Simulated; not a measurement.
# Single-point calculation, with input and output: EuAg₄Sb₂ (part 1 of 2)

EuAg₄Sb₂ (7 atoms in the cell), computed with DFT PBEsol, scalar-relativistic, plane waves, PAW, spin-polarised.

The structure derives from an entry of the Crystallography Open Database. Figures and captions count atoms from 1; the log counts them from 0 in places.

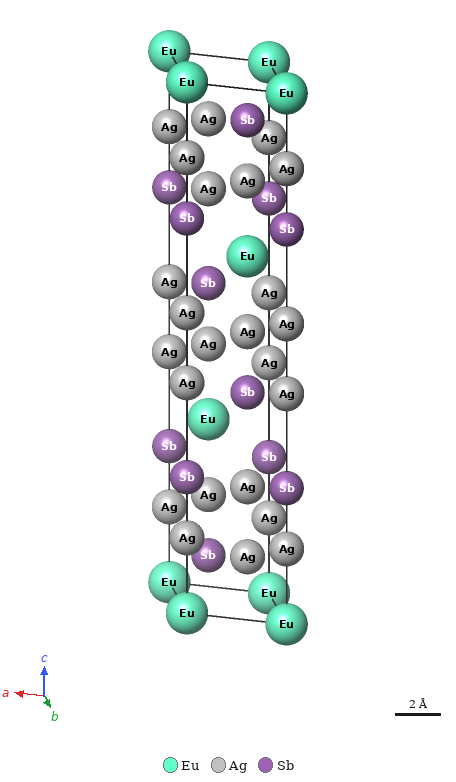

Figure 1. The input geometry (spheres-only view of the cell 3 times as large as that of the calculation, set on its symmetry axes, seen at an oblique angle). An atom can appear more than once, as a periodic image.

**Input**
```yaml
crystal:
  lattice:
    - [2.36979525, 1.36820193, 8.25701057]
    - [-2.36979525, 1.36820193, 8.25701057]
    - [0.0, -2.73640385, 8.25701057]
  atoms:
    - { symbol: Eu, position: [0.0, 0.0, 0.0], spin: 7.0 }
    - { symbol: Ag, position: [0.14196, 0.14196, 0.14196] }
    - { symbol: Ag, position: [0.85804, 0.85804, 0.85804] }
    - { symbol: Ag, position: [0.43411, 0.43411, 0.43411] }
    - { symbol: Ag, position: [0.56589, 0.56589, 0.56589] }
    - { symbol: Sb, position: [0.25634, 0.25634, 0.25634] }
    - { symbol: Sb, position: [0.74366, 0.74366, 0.74366] }
basis:
  ecutwfc: 420
kpoints:
  mp_grid: { grid: [6, 6, 6] }
hamiltonian:
  xc: pbesol
scf:
  occupations: { method: gaussian, width: 0.1 }
  lower_state_search: "off"
output:
  forces: true
  stress: true
  eigenvalues: true
  populations: true
  hubbard: { sites: [{ species: Eu, l: f }] }
magnetization:
  spin_polarized: true
```

Hardware: 8 threads of Intel Xeon (Sapphire Rapids), 64 GiB of memory available, shared host.

Command:
```bash
dft run input.yaml --threads 8 --pin off --max-ram 14336MiB --backend cpu --events-out ev --progress --plain --runs-dir out
```

**The program's output**
```
basis.fft_grid_basis auto: the FFT boxes are laid along the combinations [[1, 0, -1], [0, 1, -1], [0, 0, 1]] of the cell's own vectors, 4.740, 4.740 and 8.699 Å long. The dense box has 32×32×60 points. Along the cell's own vectors, as sized, it would have 60×60×60, 3.52 times as many. Of the 12 symmetry operations that the crystal satisfies within crystal.symmetry.tolerance (time reversal apart; of a slab, those that keep its plane) the dense box along the cell's own vectors carries 12, and the one as laid loses 8 of those. basis.fft_grid_basis: typed keeps the cell's own vectors: state it where this run's energies or levels are differenced outside the engine with another run's, or held beside a run that keeps those vectors.
Eu: projections on atomic orbitals take those of the free atom [Kr 4d10] 4f7 5s2 5p6 5d0 6s2, of charge +0.00 (hamiltonian.pseudopotentials.projection_atoms); the dataset's partial waves leave at most 1.0e-3 of an orbital's norm unspanned inside its sphere
Engine: dft, x86_64-unknown-linux-gnu
Pseudopotentials: kind: paw
Pseudopotential: Eu, paw, valence charge 17, recommended cutoff 420 eV (normal), Eu.paw
Pseudopotential: Ag, paw, valence charge 19, recommended cutoff 420 eV (normal), Ag.paw
Pseudopotential: Sb, paw, valence charge 15, recommended cutoff 420 eV (normal), Sb.paw
Functional definition: PBEsol
  exchange = pbesol_x
  correlation = pbesol_c
Crystal: 7 atoms, lattice volume = 160.633 Å³
Basis set: ecut = 420 eV, 3129 PW (Γ), FFT grids on a1−a3, a2−a3, a3, exchange–correlation on 64×64×120 points (8 copies of the dense FFT grid, shifted against one another)
Bands: 78, of which v1, the nominal top of the filled ones, is band 62 counted from 1 (61 counted from 0)
Symmetry: 12 space group operations
Space group: R-3m (ITA 166), of the structure as read, at distance tolerance 5.4e-5 Å
Magnetic group: BNS 166.97 (UNI 1327), of the structure as read, at distance tolerance 5.4e-5 Å
k-points: 32 of 216
Non-local potential: Eu, projectors of the file, l = 0: 3, l = 1: 2, l = 2: 2, l = 3: 3
Non-local potential: Ag, projectors of the file, l = 0: 3, l = 1: 2, l = 2: 2, l = 3: 1
Non-local potential: Sb, projectors of the file, l = 0: 2, l = 1: 2, l = 2: 2, l = 3: 2
PAW form: soft (Blöchl's): semilocal exchange-correlation on the pseudo side does not see the compensation charge
PAW frozen core: Eu, regenerated for the run's functional, and the local potential with it (the file was generated under x = pbe(κ = 0.804, μ = 0.2195149727645171), c = pbe(β = 0.06672455060314922))
PAW frozen core: Ag, regenerated for the run's functional, and the local potential with it (the file was generated under x = pbe(κ = 0.804, μ = 0.2195149727645171), c = pbe(β = 0.06672455060314922))
PAW frozen core: Sb, regenerated for the run's functional, and the local potential with it (the file was generated under x = pbe(κ = 0.804, μ = 0.2195149727645171), c = pbe(β = 0.06672455060314922))
PAW one-centre angular grid: Eu, 590 points (default); XC on 64 Gauss nodes
PAW one-centre angular grid: Ag, 590 points (default); XC on 64 Gauss nodes
PAW one-centre angular grid: Sb, 590 points (default); XC on 64 Gauss nodes
Initial density: superposition of atomic densities (chi_scale 0.1, normalization cell)
Starting moments: Σ|m| = 7 μB on 1 of 7 sites
Initial wavefunctions: pseudopotential atomic-orbital guess
Functional: x = pbesol(κ = 0.804, μ = 0.12345679012345678), c = pbesol(β = 0.046)
SCF iter   1: F=—  HF=-51572.575317 eV  |F-HF|=—  |Δ(HF+E_count)|=         —  Δρ=1.66e-1 (↑1.66e-1 ↓1.13e-1)  dr2=2.14e1  dr2_m=2.69e1  M=7.105 μB ∫|m|=7.527 μB  β_m=1.00  ethr=3.10e-3  ⟨swp⟩=6.0  Hψ=16910  notcnv=0  defer=3
preconditioner: auto → Kerker (q_TF=auto, 2.610 Å⁻¹)  [metal: Δε(μ)=0.022 eV  Ē_g=7.993 eV  σ=0.100 eV  W_gap=0.12  n_scr=42 (ndim 8)  ℏωp=24.3 eV  f_vac=0.000  D(μ)=2.22/eV (n_scr^D=10)]
spin=Collinear: Kerker preconditioning applied to the charge; magnetization (m = ρ↑ − ρ↓) channel mixes plain (no charge-response kernel on spin).
SCF iter   2: F=—  HF=-51564.912362 eV  |F-HF|=—  |Δ(HF+E_count)|=    7.66e0  Δρ=3.46e-2 (↑3.46e-2 ↓2.72e-2)  dr2=4.27e0  dr2_m=1.03e0  M=7.048 μB ∫|m|=7.349 μB  β_m=1.00  ethr=3.10e-3  ⟨swp⟩=3.5  Hψ=11542  notcnv=0  defer=360
SCF iter   3: F=—  HF=-51566.382891 eV  |F-HF|=—  |Δ(HF+E_count)|=    1.47e0  Δρ=1.01e-2 (↑1.01e-2 ↓7.59e-3)  dr2=1.25e0  dr2_m=1.37e-2  M=7.010 μB ∫|m|=7.254 μB  β_m=1.00  ethr=3.10e-3  ⟨swp⟩=2.6  Hψ=6757  notcnv=0  defer=366
SCF iter   4: F=—  HF=-51568.864835 eV  |F-HF|=—  |Δ(HF+E_count)|=    2.48e0  Δρ=6.28e-3 (↑6.28e-3 ↓5.76e-3)  dr2=2.66e-1  dr2_m=1.13e-2  M=6.923 μB ∫|m|=7.143 μB  β_m=0.30  ethr=1.01e-3  ⟨swp⟩=2.1  Hψ=8424  notcnv=0  defer=496
SCF iter   5: F=—  HF=-51570.488693 eV  |F-HF|=—  |Δ(HF+E_count)|=    1.62e0  Δρ=3.45e-3 (↑2.53e-3 ↓3.45e-3)  dr2=1.62e-2  dr2_m=9.78e-3  M=6.913 μB ∫|m|=7.118 μB  β_m=0.30  ethr=2.16e-4  ⟨swp⟩=2.6  Hψ=9240  notcnv=0  defer=499
SCF iter   6: F=—  HF=-51571.191247 eV  |F-HF|=—  |Δ(HF+E_count)|=   7.03e-1  Δρ=6.57e-3 (↑6.57e-3 ↓3.15e-3)  dr2=2.79e-2  dr2_m=3.21e-2  M=6.868 μB ∫|m|=7.060 μB  β_m=0.30  ethr=1.31e-5  ⟨swp⟩=2.4  Hψ=8423  notcnv=0  defer=522
SCF iter   7: F=—  HF=-51571.515244 eV  |F-HF|=—  |Δ(HF+E_count)|=   3.24e-1  Δρ=2.89e-3 (↑2.05e-3 ↓2.89e-3)  dr2=2.66e-2  dr2_m=3.67e-3  M=6.921 μB ∫|m|=7.122 μB  β_m=1.00  ethr=1.31e-5  ⟨swp⟩=2.0  Hψ=7934  notcnv=0  defer=554
SCF iter   8: F=—  HF=-51571.684181 eV  |F-HF|=—  |Δ(HF+E_count)|=   1.69e-1  Δρ=2.09e-3 (↑2.09e-3 ↓8.32e-4)  dr2=4.20e-3  dr2_m=2.95e-3  M=6.876 μB ∫|m|=7.068 μB  β_m=0.30  ethr=1.31e-5  ⟨swp⟩=2.5  Hψ=8119  notcnv=0  defer=556
SCF iter   9: F=—  HF=-51571.737570 eV  |F-HF|=—  |Δ(HF+E_count)|=   5.34e-2  Δρ=2.96e-3 (↑2.96e-3 ↓8.25e-4)  dr2=2.01e-2  dr2_m=2.30e-3  M=6.918 μB ∫|m|=7.115 μB  β_m=1.00  ethr=3.41e-6  ⟨swp⟩=2.2  Hψ=7863  notcnv=0  defer=554
SCF iter  10: F=—  HF=-51571.766747 eV  |F-HF|=—  |Δ(HF+E_count)|=   2.92e-2  Δρ=1.37e-3 (↑1.37e-3 ↓4.53e-4)  dr2=4.97e-3  dr2_m=5.05e-4  M=6.905 μB ∫|m|=7.101 μB  β_m=1.00  ethr=3.41e-6  ⟨swp⟩=2.1  Hψ=7690  notcnv=0  defer=561
SCF iter  11: F=—  HF=-51571.778867 eV  |F-HF|=—  |Δ(HF+E_count)|=   1.21e-2  Δρ=4.27e-4 (↑4.27e-4 ↓2.30e-4)  dr2=6.74e-4  dr2_m=5.33e-5  M=6.897 μB ∫|m|=7.092 μB  β_m=0.30  ethr=3.41e-6  ⟨swp⟩=2.0  Hψ=6583  notcnv=0  defer=567
Mixer restart at iter 11: flushing history
spin-set hold released at iteration 11 (site moments contracting): the magnetisation degrees of freedom join the quasi-Newton model from the next iteration; the mixer history was flushed
SCF iter  12: F=—  HF=-51571.783675 eV  |F-HF|=—  |Δ(HF+E_count)|=   4.81e-3  Δρ=3.04e-4 (↑3.04e-4 ↓2.18e-4)  dr2=2.83e-5  dr2_m=9.67e-5  M=6.892 μB ∫|m|=7.086 μB  β_m=0.51  ethr=5.48e-7  ⟨swp⟩=2.1  Hψ=7190  notcnv=0  defer=568
SCF iter  13: F=—  HF=-51571.788922 eV  |F-HF|=—  |Δ(HF+E_count)|=   5.25e-3  Δρ=1.83e-3 (↑1.83e-3 ↓1.61e-4)  dr2=6.55e-3  dr2_m=1.09e-3  M=6.909 μB ∫|m|=7.105 μB  β_m=0.51  ethr=2.30e-8  ⟨swp⟩=3.0  Hψ=10514  notcnv=0  defer=573
SCF iter  14: F=—  HF=-51571.788602 eV  |F-HF|=—  |Δ(HF+E_count)|=   3.20e-4  Δρ=5.06e-4 (↑5.06e-4 ↓8.54e-5)  dr2=2.75e-4  dr2_m=1.26e-4  M=6.889 μB ∫|m|=7.082 μB  β_m=0.76  ethr=2.30e-8  ⟨swp⟩=2.6  Hψ=9309  notcnv=0  defer=575
SCF iter  15: F=—  HF=-51571.788601 eV  |F-HF|=—  |Δ(HF+E_count)|=   1.35e-6  Δρ=2.75e-4 (↑2.75e-4 ↓1.63e-5)  dr2=1.14e-4  dr2_m=2.98e-5  M=6.890 μB ∫|m|=7.084 μB  β_m=0.88  ethr=2.30e-8  ⟨swp⟩=2.0  Hψ=6667  notcnv=0  defer=574
SCF iter  16: F=—  HF=-51571.788591 eV  |F-HF|=—  |Δ(HF+E_count)|=   9.51e-6  Δρ=2.77e-5 (↑2.77e-5 ↓4.42e-6)  dr2=1.89e-6  dr2_m=3.02e-7  M=6.893 μB ∫|m|=7.086 μB  β_m=0.94  ethr=2.30e-8  ⟨swp⟩=2.0  Hψ=6706  notcnv=0  defer=574
SCF iter  17: F=—  HF=-51571.788594 eV  |F-HF|=—  |Δ(HF+E_count)|=   2.81e-6  Δρ=2.73e-5 (↑2.73e-5 ↓2.72e-6)  dr2=1.93e-6  dr2_m=2.56e-7  M=6.893 μB ∫|m|=7.086 μB  β_m=0.94  ethr=1.54e-9  ⟨swp⟩=1.3  Hψ=4591  notcnv=0  defer=574
iter 18 met the thresholds in force, and the SCF goes on: an eigenvalue changes by 1.49 meV, over its tolerance of 0.50 meV (output.eigenvalues, Limitations)
SCF iter  18: F=-51571.788594 eV  HF=-51571.788594 eV  |F-HF|=7.57e-8  |Δ(HF+E_count)|=   1.40e-7  Δρ=3.49e-6 (↑3.49e-6 ↓1.56e-6)  dr2=6.30e-8  dr2_m=4.11e-9  M=6.892 μB ∫|m|=7.086 μB  β_m=0.81  ethr=8.13e-11  ⟨swp⟩=11.2  Hψ=25050  notcnv=0
SCF iter  19: F=-51571.788594 eV  HF=-51571.788594 eV  |F-HF|=6.91e-9  |Δ(HF+E_count)|=   1.04e-8  Δρ=1.04e-6 (↑1.04e-6 ↓8.75e-7)  dr2=8.64e-9  dr2_m=1.67e-10  M=6.892 μB ∫|m|=7.086 μB  ethr=5.12e-11  ⟨swp⟩=3.0  Hψ=15184  notcnv=0
SCF 1 converged in 19 iterations: F = -51571.788594 eV  dr2 = 8.64e-9
  greatest PAW one-centre occupation: 1.001 electrons in one spin orbital (limit 2), on the Ag atom at site 4 (counted from 0), in its partial waves of l = 0
```

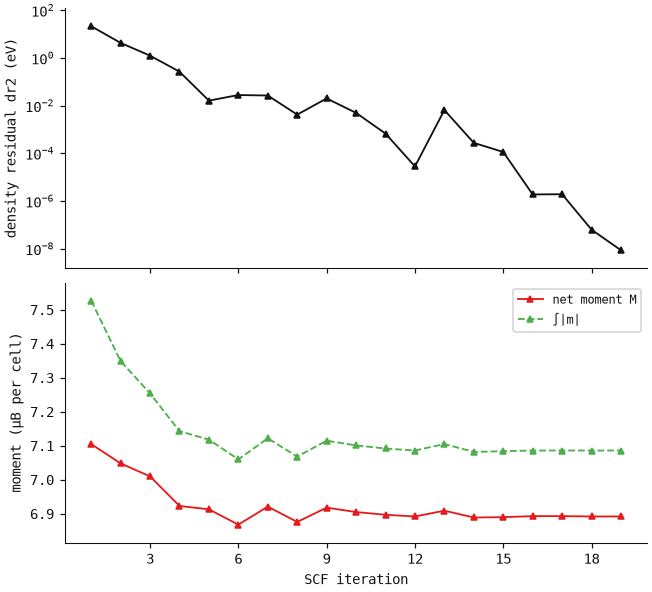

Figure 2. Convergence of the self-consistent field: density residual dr2 and magnetic moment against the SCF iteration. The residual falls unevenly and jumps up by a factor of two or more 2 times on the way down. The net moment goes from 7.1 to 6.9 μB per cell.

```
SCF converged after 19 iterations
an eigenvalue changed by more than its tolerance at an iteration that met the thresholds in force, so the SCF went on 1 time: the last check found none over its tolerance
Magnetization: 6.8924 μB (64.9462 up, 58.0538 down)
Absolute magnetization: 7.0897 μB (∫|ρ↑−ρ↓|, with the PAW one-centre terms)
Spin contamination: 0.0662 ħ² per cell (⟨S²⟩ above its minimum at these occupations)
Per-site moments (μB) at R_I (Å): [(6.80003822610668, 1.3758797777186245), (-0.0026496047173869357, 1.1687406253832924), (-0.002649604717388093, 1.168740625383293), (-0.005525443180641801, 1.1546308475491178), (-0.005525443180642019, 1.1546308475491176), (-0.02255162076516671, 1.1546308475491176), (-0.02255162076516667, 1.1546308475491178)]
Free energy (F): -51571.788594 eV
Harris-Foulkes:  -51571.788594 eV  (|F-HF|=6.91e-9)
Internal energy: -51571.778814 eV  (E = F + TS)
E sigma→0 (E₀):  -51571.783704 eV
Entropy (-TS):   -0.009780 eV (-1.397 meV/atom)
Fermi energy:    13.615793 eV
```

The PBEsol single point behind this (7 atoms in its input) needed 13 s on 8 threads of Intel Xeon Platinum 8488C (Sapphire Rapids). The machine was shared with other jobs. The program was a development build.
